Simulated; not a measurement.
**Charge state +1 of W_Hf in HfO2 (P2_1/c)**

How does the lattice of HfO2 (P2_1/c) respond to W_Hf at charge +1, and which states lie at the filling edge? The model is a cell of 96 host atoms with 1 Hf taken out and 1 W put in.

Program: an electronic-structure code. Level of theory: plane-wave PAW DFT, r2SCAN; relaxation and single points of a defect supercell at fixed charge in a uniform background. Results are calculated unless marked as measured.

**1. Set-up**

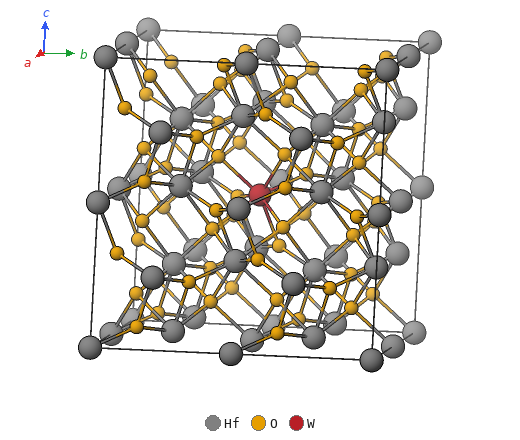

The cell as given, slightly off an axis (hafnium grey, oxygen orange, tungsten red). Bonds to atoms that aren't drawn are left out. Some periodic images of atoms are drawn too.

The cell holds 96 atoms: 31 Hf, 64 O and 1 W. Cell: a = 10.229 Å, b = 10.363 Å, c = 10.593 Å, α = 90.0°, β = 99.5°, γ = 90.0°. It derives from HfO2 (space group P2_1/c). Nearest the centre at fractional (0.638, 0.521, 0.604): W88 at 0.00 Å, O93 at 2.04 Å, O22 at 2.05 Å, O68 at 2.14 Å, O84 at 2.14 Å, O91 at 2.16 Å, O53 at 2.24 Å, O90 at 2.25 Å. The cell carries charge +1.

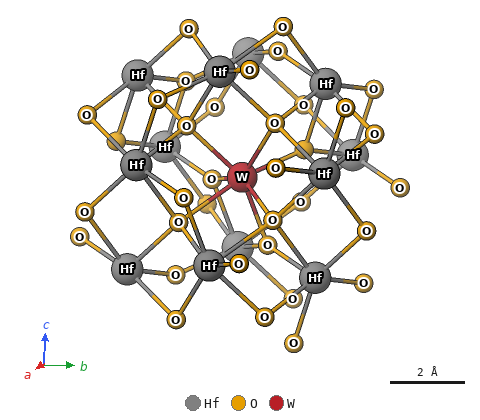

The atoms within 5 Å of the centre.

Known beforehand: the electronic dielectric constant, principal values (4.68, 5.06, 5.10), and the static one, principal values (15.30, 19.46, 21.76), computed on the host (DFPT, PBEsol, on the r2SCAN cell), and a cell off the functional's own equilibrium shifts the ionic part.

The cell's shortest repeat is 10.2 Å.

The total moment is held at 1 μB.

**2. Relaxing the atoms, r2SCAN**

Each atom starts 0.05 Å or so off its site in a random direction. Forces are taken at one point at (¼, ¼, ¼). The cell holds 1 electron fewer than the neutral one, with a uniform background that keeps it neutral on the whole. The electron count is odd, so at least one spin is unpaired; this run locks the moment at 1 μB.

Contents of qp1_M1.relax/input.yaml:

```yaml
crystal:
  lattice:
    - [10.22945049, 0.0, 0.00878192]
    - [0.0, 10.36262867, 0.0]
    - [-1.7504376, 0.0, 10.44767514]
  atoms:
    - { symbol: Hf, position: [0.13808867, 0.22908642, 0.35413071] }
    - { symbol: Hf, position: [0.36191133, 0.47908642, 0.39586929] }
[... 2 atom lines left out ...]
    - { symbol: O, position: [0.22399849, 0.37118579, 0.48921096] }
[... 5 atom lines left out ...]
    - { symbol: O, position: [0.46502867, 0.33326232, 0.32786839] }
[... 2 atom lines left out ...]
    - { symbol: Hf, position: [0.36191133, 0.47908642, 0.89586929] }
    - { symbol: Hf, position: [0.36191133, 0.27091358, 0.64586929] }
[... 6 atom lines left out ...]
    - { symbol: O, position: [0.46502867, 0.41673768, 0.57786839] }
    - { symbol: O, position: [0.46502867, 0.33326232, 0.82786839] }
[... 6 atom lines left out ...]
    - { symbol: O, position: [0.27600151, 0.62118579, 0.26078904] }
[... 4 atom lines left out ...]
    - { symbol: O, position: [0.46502867, 0.83326232, 0.32786839] }
    - { symbol: O, position: [0.03497133, 0.58326232, 0.42213161] }
[... 2 atom lines left out ...]
    - { symbol: Hf, position: [0.36191133, 0.77091358, 0.64586929] }
[... 2 atom lines left out ...]
    - { symbol: O, position: [0.27600151, 0.62118579, 0.76078904] }
    - { symbol: O, position: [0.27600151, 0.62881421, 0.51078904] }
[... 1 atom line left out ...]
    - { symbol: O, position: [0.03497133, 0.66673768, 0.67213161] }
    - { symbol: O, position: [0.46502867, 0.91673768, 0.57786839] }
    - { symbol: O, position: [0.46502867, 0.83326232, 0.82786839] }
    - { symbol: O, position: [0.03497133, 0.58326232, 0.92213161] }
    - { symbol: Hf, position: [0.63808867, 0.22908642, 0.35413071] }
    - { symbol: Hf, position: [0.86191133, 0.47908642, 0.39586929] }
[... 2 atom lines left out ...]
    - { symbol: O, position: [0.72399849, 0.37118579, 0.48921096] }
[... 2 atom lines left out ...]
    - { symbol: O, position: [0.72399849, 0.37881421, 0.23921096] }
[... 4 atom lines left out ...]
    - { symbol: Hf, position: [0.63808867, 0.22908642, 0.85413071] }
    - { symbol: Hf, position: [0.86191133, 0.47908642, 0.89586929] }
    - { symbol: Hf, position: [0.86191133, 0.27091358, 0.64586929] }
[... 1 atom line left out ...]
    - { symbol: O, position: [0.72399849, 0.37118579, 0.98921096] }
    - { symbol: O, position: [0.77600151, 0.12118579, 0.76078904] }
    - { symbol: O, position: [0.77600151, 0.12881421, 0.51078904] }
    - { symbol: O, position: [0.72399849, 0.37881421, 0.73921096] }
    - { symbol: O, position: [0.53497133, 0.16673768, 0.67213161] }
    - { symbol: O, position: [0.96502867, 0.41673768, 0.57786839] }
    - { symbol: O, position: [0.96502867, 0.33326232, 0.82786839] }
[... 1 atom line left out ...]
    - { symbol: Hf, position: [0.63808867, 0.72908642, 0.35413071] }
[... 3 atom lines left out ...]
    - { symbol: O, position: [0.72399849, 0.87118579, 0.48921096] }
    - { symbol: O, position: [0.77600151, 0.62118579, 0.26078904] }
    - { symbol: O, position: [0.77600151, 0.62881421, 0.01078904] }
[... 1 atom line left out ...]
    - { symbol: O, position: [0.53497133, 0.66673768, 0.17213161] }
[... 2 atom lines left out ...]
    - { symbol: O, position: [0.53497133, 0.58326232, 0.42213161] }
    - { symbol: Hf, position: [0.63808867, 0.72908642, 0.85413071] }
[... 1 atom line left out ...]
    - { symbol: Hf, position: [0.86191133, 0.77091358, 0.64586929] }
    - { symbol: W, position: [0.63808867, 0.52091358, 0.60413071], spin: 1.0 }
[... 1 atom line left out ...]
    - { symbol: O, position: [0.77600151, 0.62118579, 0.76078904] }
    - { symbol: O, position: [0.77600151, 0.62881421, 0.51078904] }
    - { symbol: O, position: [0.72399849, 0.87881421, 0.73921096] }
    - { symbol: O, position: [0.53497133, 0.66673768, 0.67213161] }
[... 2 atom lines left out ...]
    - { symbol: O, position: [0.53497133, 0.58326232, 0.92213161] }
  host:
    repeats: [2, 2, 2]
    atoms:
      - { symbol: Hf, position: [0.27617734, 0.45817284, 0.70826142] }
      - { symbol: Hf, position: [0.72382266, 0.95817284, 0.79173858] }
      # ... 10 more atoms of the perfect host
total_charge: 1
basis:
  ecutwfc: 500
  xc_grid: 2
hamiltonian:
  xc: r2scan
  pseudopotentials: { kind: paw, paw: { folder: soft_1 } }
kpoints:
  mp_grid: { grid: [1, 1, 1], shift: [0.25, 0.25, 0.25] }
magnetization:
  spin_polarized: true
  initial_magnetization: 1
  spin_locking: { lock_magnetization: hard }
scf:
  occupations: { method: fixed }
  max_iter: 80
output:
  forces: true
  charged_corrections:
    epsilon: [[5.04, 0.0, 0.14], [0.0, 5.06, 0.0], [0.14, 0.0, 4.74]]
    static_epsilon: [[21.35, 0.0, 1.58], [0.0, 19.46, 0.0], [1.58, 0.0, 15.71]]
    defect_position: [0.638089, 0.520914, 0.604131]
relax:
  f_tol: 0.02
  max_steps: 80
  random_displacement: { amplitude: 0.05, seed: 5358 }
checkpoint:
  write: "../qp1_M1.relax.run"
  compress: false
  write_wavefunctions: true
  write_every: 100000
```

Started as:

```sh
$ dft run input.yaml --threads 32 --pin off --max-ram 56524MiB --backend cuda --events-out ev --progress --plain --runs-dir out --max-vram 78GiB
```

Output:

```text
Warning: This run holds its total moment fixed (magnetization.spin_locking.lock_magnetization: hard) and mixes its density by anderson or broyden (scf.mixing.algorithm, typed or taken by auto). Slabs  [...]
Engine: dft, aarch64-unknown-linux-gnu
[...]
Pseudopotential: Hf, paw, valence charge 26, recommended cutoff 500 eV (meta_gga), soft_1/Hf.paw
Pseudopotential: O, paw, valence charge 6, recommended cutoff 500 eV (meta_gga), soft_1/O.paw
Pseudopotential: W, paw, valence charge 14, recommended cutoff 500 eV (meta_gga), soft_1/W.paw
Functional definition: r2SCAN
[...]
Crystal: 96 atoms, lattice volume = 1107.655 Å³
Basis set: ecut = 500 eV, 28081 PW (Γ), exchange–correlation on 150×160×160 points (8 copies of the dense FFT grid, shifted against one another)
Bands: 723, of which v1, the nominal top of the filled ones, is band 602 counted from 1 (601 counted from 0)
[...]
Functional: x = r2scan, c = r2scan; τ floored in thin density (d = 2e-4 eV/Å³)
SCF iter   1: F=—  HF=-534775.251968 eV  |F-HF|=—  |Δ(HF+E_count)|=         —  Δρ=5.28e-2 (↑5.28e-2 ↓4.92e-2)  dr2=1.87e2  dr2_τ=1.81e0  dr2_m=4.00e-1  M=1.000 μB ∫|m|=1.080 μB  β_m=1.20  ethr=3.10e-3 [...]
[...]
spin=Collinear: Resta preconditioning applied to the charge; magnetization (m = ρ↑ − ρ↓) channel mixes plain (no charge-response kernel on spin).
SCF iter   2: F=—  HF=-534749.231002 eV  |F-HF|=—  |Δ(HF+E_count)|=    2.60e1  Δρ=3.40e-2 (↑3.32e-2 ↓3.40e-2)  dr2=7.56e1  dr2_τ=4.97e-1  dr2_m=1.27e-2  M=1.000 μB ∫|m|=1.114 μB  β_m=1.20  ethr=3.10e- [...]
[...]
SCF 1 converged in 17 iterations: F = -534739.832033 eV  dr2 = 1.33e-6
[...]
SCF 4 converged in 7 iterations: F = -534742.726477 eV  dr2 = 2.17e-5
[...]
SCF 7 converged in 10 iterations: F = -534742.732842 eV  dr2 = 1.12e-8
[...]
SCF 8 converged in 2 iterations: F = -534742.732842 eV  dr2 = 8.59e-9
[...]
```

The job ended after 20 s (1 × NVIDIA GB200 with 32 threads of Arm Neoverse V2, shared host; peak memory 4.2 GiB).

Relaxation path:

```
step  energy less that of the first step (eV)  largest force component (eV/Å)
   1                                   0.0000                          2.9948
   2                                  -2.1367                          1.2662
   3                                  -2.8377                          0.4396
   4                                  -2.8944                          0.1371
   5                                  -2.8992                          0.1601
   6                                  -2.9006                          0.0342
   7                                  -2.9008                          0.0077
```

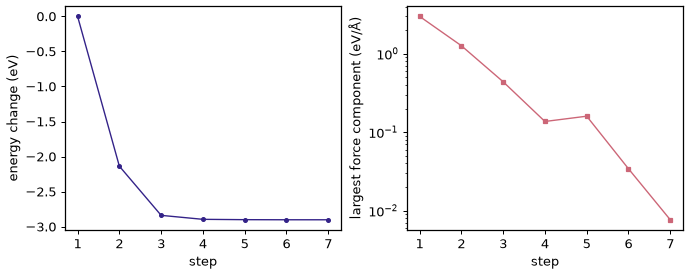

Energy and largest force along the relaxation.

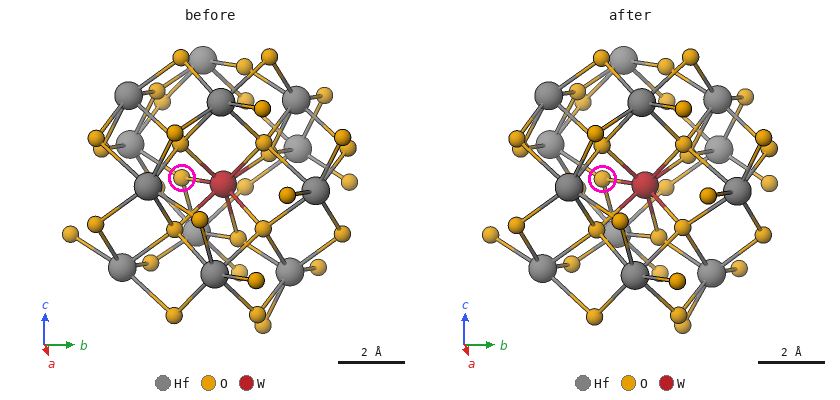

Before and after: the atoms that start within 5 Å of the centre. O22, which moves most, is ringed if it is among them.

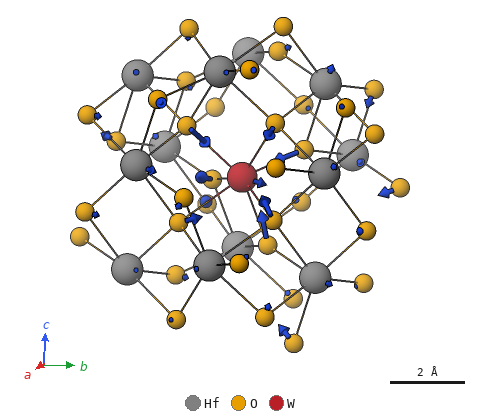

Displacements in the relaxation from the typed sites near the centre, exaggerated, the mean shift taken out; the longest in the cell stands for 0.14 Å.

The atoms that moved most (Å, from the sites as typed, ahead of the random displacement, the mean shift of all atoms taken out):

```
atom      dx      dy      dz  length
 O22   0.134  -0.014   0.019   0.136
 O68  -0.080   0.047  -0.056   0.108
 O91  -0.068  -0.039   0.050   0.093
 O84   0.029  -0.014   0.084   0.090
 O93   0.055  -0.065  -0.026   0.089
  O5   0.071   0.007   0.015   0.073
 O90  -0.041  -0.025  -0.043   0.065
 O53  -0.032   0.045   0.011   0.057
```

The largest force component ends at 0.0077 eV/Å, within the tolerance of 0.02 eV/Å. The energy fell by 2.90 eV, counted from the randomly displaced start.

Neighbours of W88 at the end:

```
atom  distance (Å)
 O93         1.919
 O22         1.952
 O84         2.023
 O91         2.058
 O68         2.086
 O90         2.185
 O53         2.214
 Hf2         3.307
```

**3. Single point**

The relaxed structure is kept and the sampling changed to a 2×2×2 shifted mesh. This run also reports how far each state near the gap is spread, and the spin density at the nuclei.

The sampling is now a 2×2×2 shifted mesh.

Contents of qp1_M1.point/input.yaml:

```yaml
crystal:
  checkpoint: "../qp1_M1.relax.run"
  host: checkpoint
total_charge: 1
basis:
  ecutwfc: 500
  xc_grid: 2
hamiltonian:
  xc: r2scan
  pseudopotentials: { kind: paw, paw: { folder: soft_1 } }
kpoints:
  mp_grid: { grid: [2, 2, 2], shift: [0.5, 0.5, 0.5] }
magnetization:
  spin_polarized: true
  initial_magnetization: 1
  spin_locking: { lock_magnetization: hard }
scf:
  occupations: { method: fermi_dirac, width: 0.01 }
  max_iter: 80
output:
  forces: true
  eigenvalues: true
  charged_corrections:
    epsilon: [[5.04, 0.0, 0.14], [0.0, 5.06, 0.0], [0.14, 0.0, 4.74]]
    static_epsilon: [[21.35, 0.0, 1.58], [0.0, 19.46, 0.0], [1.58, 0.0, 15.71]]
    defect_position: [0.638089, 0.520914, 0.604131]
  eigenstates: { localisation: true }
  populations: true
  efg: {}
checkpoint:
  read: "../qp1_M1.relax.run"
  write: "../qp1_M1.point.run"
  compress: false
  write_wavefunctions: false
  write_every: 100000
```

Output:

```text
[...]
crystal.checkpoint: the structure is that of <dir>, a `relax` run, at its step 7: its result, under r2scan at a charge of 1 e; 96 atoms read, 1 with a starting moment; crystal.structure_sha256 for thi [...]
Hf, W: output.efg is read without spin–orbit coupling, which moves field gradients at and beside such atoms by some per cent and up to a factor of two; PAW files take it under magnetization.noncolline [...]
[...]
Crystal: 96 atoms, lattice volume = 1107.655 Å³
Basis set: ecut = 500 eV, 28081 PW (Γ), exchange–correlation on 150×160×160 points (8 copies of the dense FFT grid, shifted against one another)
Bands: 723, of which v1, the nominal top of the filled ones, is band 602 counted from 1 (601 counted from 0)
[...]
k-points: 4 of 8 (time reversal used)
[...]
SCF 1 converged in 8 iterations: F = -534742.724110 eV  dr2 = 4.30e-9
[...]
SCF converged after 8 iterations
[...]
--- Löwdin populations: 96 sites ---
[...]
spilling = 0.002734 (of n_electrons = 1203.000000)
[...]
```

Run time: 17 s. Hardware: 1 × NVIDIA GB200 with 32 threads; peak memory 5.3 GiB.

Under r2SCAN at a 2×2×2 shifted mesh the largest force component on this structure is 0.01 eV/Å.

From eigenstates.tsv, first k-point; energies on the run's zero. The participation number counts the atoms that a state is spread over, of 96; bands count from 0.

```
spin  band  energy (eV)  occupation  participation  largest share on  share
down   595       12.073        1.00           39.5               O10   0.05
down   596       12.089        1.00           43.1               O59   0.05
down   597       12.170        1.00           60.3               O69   0.03
down   598       12.209        1.00           36.0                O9   0.05
down   599       12.389        1.00           21.2               O57   0.07
down   600       12.453        1.00           22.3               O21   0.06
down   601       16.179        0.00            3.0               W88   0.56
down   602       16.630        0.00            3.1               W88   0.56
down   603       17.267        0.00            4.9               W88   0.44
down   604       17.358        0.00           64.1               W88   0.04
down   605       17.423        0.00           59.3              Hf37   0.04
  up   596       12.086        1.00           42.5               O59   0.05
  up   597       12.167        1.00           59.9               O69   0.03
  up   598       12.207        1.00           35.3               O21   0.05
  up   599       12.386        1.00           21.0               O57   0.07
  up   600       12.452        1.00           22.2               O21   0.06
  up   601       14.915        1.00            2.7               W88   0.59
  up   602       15.717        0.00            2.9               W88   0.56
  up   603       16.922        0.00            3.7               W88   0.51
  up   604       17.346        0.00           65.1              Hf50   0.03
  up   605       17.411        0.00           62.5              Hf37   0.03
  up   606       17.529        0.00           61.1              Hf38   0.04
```

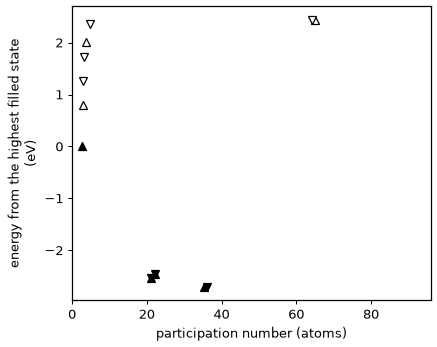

States next to the filling edge at the first k-point: energy against spread. Filled marks are occupied, open marks empty; triangles up and down are the spins.

Under r2SCAN at the first k-point of a 2×2×2 shifted mesh, the highest filled state is spin up, spread over 3 of 96 atoms, and the lowest empty one, 0.80 eV above it, is spin up, spread over 3 of 96 atoms.

The largest moments in the atoms' spheres: W88 0.42, O68 0.02, O22 0.01, O93 0.01, O91 0.01, O53 0.01 μB.

Contact couplings A = (2/3) μ0 ge μB gN μN ρs / (2S h), for each element's most abundant magnetic isotope:

```
atom  isotope  distance from the centre (Å)  contact spin density (e/Å³)  A (MHz)
 W88     183W                          0.04                        -5.40   -150.8
Hf85    177Hf                          3.44                        0.992     26.7
 Hf2    177Hf                          3.32                        0.342      9.2
Hf63    177Hf                          3.40                        0.208      5.6
Hf73    177Hf                          3.43                        0.208      5.6
Hf15    177Hf                          3.92                        0.204      5.5
Hf61    177Hf                          4.03                        0.191      5.1
Hf39    177Hf                          3.93                        0.166      4.5
 O68      17O                          2.05                       0.0448     -4.0
 O22      17O                          1.95                       0.0329     -3.0
```

From the caveats of place-levels on the r2SCAN run of this state at a 2×2×2 shifted mesh, each cut to its opening words:

- charge +1 (1 μB): its displacements don't fall off away from the defect: farther atoms stand 0.011 Å off the host's places
- charge +1 (1 μB): flagged: stability check not made

**4. What came out**

```yaml
charge: +1
total_moment: 1.00 μB, locked in the input
energy_gained_in_the_first_finished_relaxation_of_this_state_as_set_up: 2.90 eV, from the randomly displaced start
largest_displacement_from_the_ideal_sites: 0.14 Å
neighbours_of_w88: O 1.92, O 1.95, O 2.02, O 2.06, O 2.09, O 2.19, O 2.21 Å
correction_by_place_levels_image_charge_and_alignment_r2scan: 0.03 eV
move_of_w88_off_its_site: 0.04 Å
highest_filled_state_at_the_first_k_point: spin up, spread over 3 of 96 atoms
lowest_empty_state_at_the_first_k_point: 0.80 eV above it, spin up, spread over 3 of 96 atoms
largest_contact_hyperfine_coupling: -151 MHz (183W, W88)
```

What this shows: At charge +1 the cell relaxes by 2.90 eV from its start (a figure that depends in part on that start) in its first finished relaxation; after the last one (r2SCAN) atoms stand up to 0.14 Å from the ideal sites; at the first k-point the highest filled state is spread over 3 of 96 atoms and the lowest empty one lies 0.80 eV above it. place-levels (r2SCAN) holds charge +1 at 1 μB, and puts (+2/+1) at 2.26 eV and (+1/0) at 2.82 eV above the valence top, with a gap of 4.60 eV. The energy fell by 2.901 eV from the randomly displaced start; against the sites as typed, O22 ends farthest off, by 0.14 Å, once the mean shift is taken out. Against a neutral run at the same places, place-levels reads the difference in charge as narrow (1.44 Å where it is widest against the cell, wide from 1.79 Å); the carrier so read can be that of either run. What this leaves open: r2SCAN makes the gap too small and tends to spread out bound carriers; spin–orbit coupling, which can matter with heavy atoms, is left out.

[Logs are printed without paths, hosts, clocks, repeated set-up lines and the standing remarks that a program may print on its own settings, such as how far it seeks lower states.]

[Hosts, paths, dates, database ids (printed as entryN), source tags and the programs' standing remarks are cut or masked in the printed files.]

[A defect's name tells the site on which it was built; relaxed atoms can leave that site.]

[For some hosts the program warned that the k-mesh of the response run may be too coarse for force constants and the static dielectric constant; such warnings are not shown here.]
